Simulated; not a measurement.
# How many bands does the GW gap of LaNbO4 (C2/c) need?, part 2 of 2

Aim: see how the G0W0 gap of LaNbO4 (C2/c) on LDA moves with empty bands and screening cutoff, and what each rung costs.

G0W0 on LDA, plane waves, PAW. Known limits of the many-body steps: not at the basis limit; f levels unsure; no spin-orbit coupling; coarse k mesh.

So far. Step 5 (Changing the k mesh: 2×2×2 mesh, 355 empty bands …): Against the run with 4×4×4 mesh, 355 empty bands, screening to 96 eV, the gap moves by +0.0005 eV. Step 6 (Changing the frequency model: 4×4×4 mesh, 355 empty …): Against the run with 4×4×4 mesh, 355 empty bands, screening to 96 eV, the gap moves by +0.02 eV.

### 7. Changing the files: 4×4×4 mesh, 355 empty bands, screening to 96 eV, hard PAW files

Other atomic data (hard PAW) test the pseudisation: the cutoff goes from 420 to 930 eV, with the same valence electrons.

input.yaml

```yaml
crystal:
  lattice:
    - [3.6708003299, -5.7595, 0.0]
    - [3.6708003299, 5.7595, 0.0]
    - [-3.4059400324, 0.0, 3.931042379]
  atoms:
    - { symbol: La, position: [0.6299844719, 0.3700155281, 0.25] }
    - { symbol: La, position: [0.3700155281, 0.6299844719, 0.75] }
    - { symbol: Nb, position: [0.1021045416, 0.8978954584, 0.25] }
    - { symbol: Nb, position: [0.8978954584, 0.1021045416, 0.75] }
    - { symbol: O, position: [0.0552478889, 0.6492337013, 0.3415243402] }
    - { symbol: O, position: [0.3507662987, 0.9447521111, 0.1584756598] }
    - { symbol: O, position: [0.9447521111, 0.3507662987, 0.6584756598] }
    - { symbol: O, position: [0.6492337013, 0.0552478889, 0.8415243402] }
    - { symbol: O, position: [0.7953590848, 0.7316029856, 0.8130016407] }
    - { symbol: O, position: [0.2683970144, 0.2046409152, 0.6869983593] }
    - { symbol: O, position: [0.2046409152, 0.2683970144, 0.1869983593] }
    - { symbol: O, position: [0.7316029856, 0.7953590848, 0.3130016407] }
kpoints:
  mp_grid: { grid: [4, 4, 4] }
hamiltonian:
  xc: lda
  pseudopotentials: { kind: paw, source: dft }
scf:
  occupations: { method: fixed }
gw:
  n_empty_bands: 355
  ecut_chi: 96
  qp_bands: [v4, c4]
  qp_kpoints: band_edges
  screening: { model: contour_deformation }
```

Run with:

```bash
> dft run input.yaml --threads 24 --pin off --max-ram 82944MiB --backend cuda --events-out ev --progress --plain --runs-dir out --devices 1 --max-vram 78GiB
```

Numbers of over 12 decimals in the logs are rounded to 6 here.

The log of the run:

```text
GPUs: using 1 of 1 available (devices: 1).
[...]
Crystal: 12 atoms, lattice volume = 166.220 Å³
Basis set: ecut = 930 eV, 10695 PW (Γ)
Bands: 60, of which v1, the nominal top of the filled ones, is band 48 counted from 1 (47 counted from 0)
Symmetry: 4 space group operations
[...]
k-points: 24 of 64
[...]
17    51     12.9578   -14.5000    -5.5966   -22.2221  0.7757    15.1549    15.0832  root
[...]
21    52     13.2697   -15.5308    -6.6287   -25.0460  0.7717    16.3247    16.1563  root ?
[...]
23    49     12.6268   -13.3497    -4.9672   -19.9287  0.7823    14.2728    14.2386  root
    23    50     12.6268   -13.3497    -4.9672   -19.9287  0.7823    14.2728    14.2386  root
    23    51     13.1763   -15.1886    -5.6845   -23.1196  0.7707    15.5069    15.4228  root
    23    52     13.1763   -15.1886    -5.6845   -23.1196  0.7707    15.5069    15.4228  root
[key lines of the parts left out:]
SCF converged after 11 iterations
```

Run time: 54 s. Hardware: 1 × NVIDIA GB200 (shared by 2 runs) with 24 threads of Arm Neoverse V2, shared host; peak memory 4.4 GiB; 2.7 min of CPU time.

Numbers from this step:

```yaml
bands_summed: 403
rpa_eps_infinity_on_this_mesh_eigenvalues: 4.501, 4.614, 5.022
plane_waves_in_the_screening_matrix: 357
g0w0_gap_on_the_mesh: 5.306 eV
k_of_the_valence_top: 0, 0, 0
k_of_the_conduction_bottom: -0.5, -0.5, 0
starting_gap_on_the_mesh: 3.658 eV
least_direct_g0w0_gap_on_the_computed_points: 5.453 eV
```

Against the run with 4×4×4 mesh, 355 empty bands, screening to 96 eV, the gap moves by −0.004 eV.

### 8. Convergence and cost

Times are wall times on 1 × NVIDIA GB200 (shared by 2 runs) with 24 threads of Arm Neoverse V2, shared host, good to a factor of about two.

```
 mesh        files            frequency  bands summed  cutoff (eV)  start (eV)  G0W0 (eV)   time  host memory (GiB)
4×4×4  default PAW  contour deformation           173           48       3.660      5.530   11 s                1.5
4×4×4  default PAW  contour deformation           403           96       3.660      5.310   21 s                2.3
4×4×4  default PAW  contour deformation           811          160       3.660      5.364   61 s                4.4
2×2×2  default PAW  contour deformation           403           96       3.657      5.311  2.8 s                1.4
4×4×4  default PAW         plasmon pole           403           96       3.660      5.331   33 s                3.0
4×4×4     hard PAW  contour deformation           403           96       3.658      5.306   54 s                4.4
```

How the two edges are built up, in eV (the quasiparticle level is the starting level plus Σx plus Σc less Vxc):

```csv
run,edge,start,Σx,Σc,Vxc,Z,QP
173 bands,valence top,8.63,-25.83,4.77,-21.07,0.76,8.64
173 bands,conduction bottom,12.28,-11.75,-4.45,-18.09,0.80,14.17
403 bands,valence top,8.63,-25.83,4.53,-21.07,0.75,8.40
403 bands,conduction bottom,12.28,-11.75,-4.91,-18.09,0.80,13.71
811 bands,valence top,8.63,-25.83,4.27,-21.07,0.74,8.14
811 bands,conduction bottom,12.28,-11.75,-5.12,-18.09,0.80,13.51
```

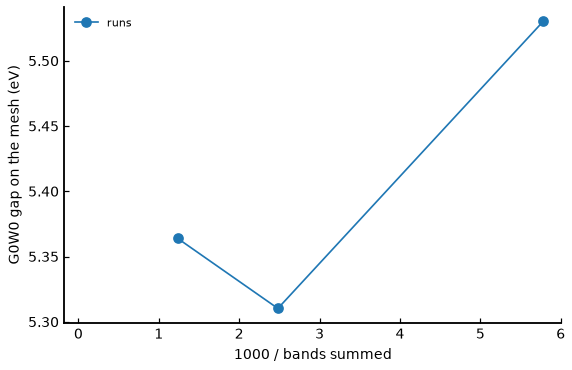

The gap against one over the number of bands.

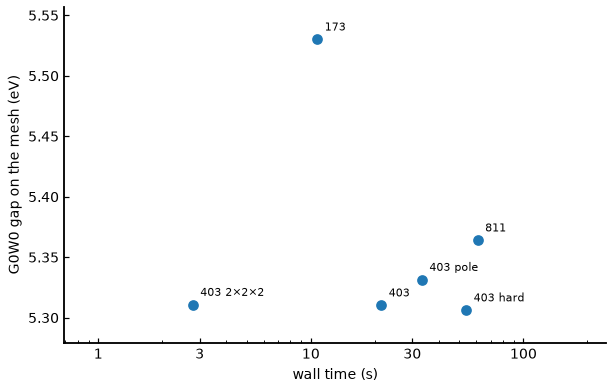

Result against wall time.

### 9. Summary of results

| Property | Result |
| --- | --- |
| 173 bands, 48 eV | 5.530 eV |
| 403 bands, 96 eV | 5.310 eV |
| 811 bands, 160 eV | 5.364 eV |
| mesh and start | 4×4×4, LDA |

**Reading.** From 173 to 811 bands the gap moves by −0.17 eV while the time grows 5.7-fold. Σc changes by −0.50 eV at the valence top and −0.67 eV at the conduction bottom, so the levels themselves move more than the gap between them. The gap turns back along the series, so no limit is drawn from it. On the 2×2×2 mesh in place of 4×4×4 the gap differs by +0.0005 eV, of which −0.002 eV is already in the start. The plasmon-pole model gives +0.02 eV against contour deformation, 1 % of the correction, and saved no time in this program. Hard PAW files move the gap by −0.004 eV at equal bands and cutoff, −0.002 eV of it in the start. Empty 4f levels lie among the conduction bands. Their place in the start is unsure; it enters the screening, and the edge itself where they lie low. The many-body steps are scalar-relativistic: spin-orbit coupling is not in them.

[Paths, hosts, dates, memory and timing lines, banners, echoed tables and standing remarks are left out of the program output.]

[Logs are printed without paths, hosts, clocks, repeated set-up lines and the standing remarks that a program may print on its own settings, such as how far it seeks lower states.]

[Runs of the session that timed out or met a known fault of the program may be left out.]

[Cells called generated may have been cut or substituted from an entry of the Crystallography Open Database or the Materials Project.]

[Hosts, paths, dates, database ids (printed as entryN), source tags and the programs' standing remarks are cut or masked in the printed files.]
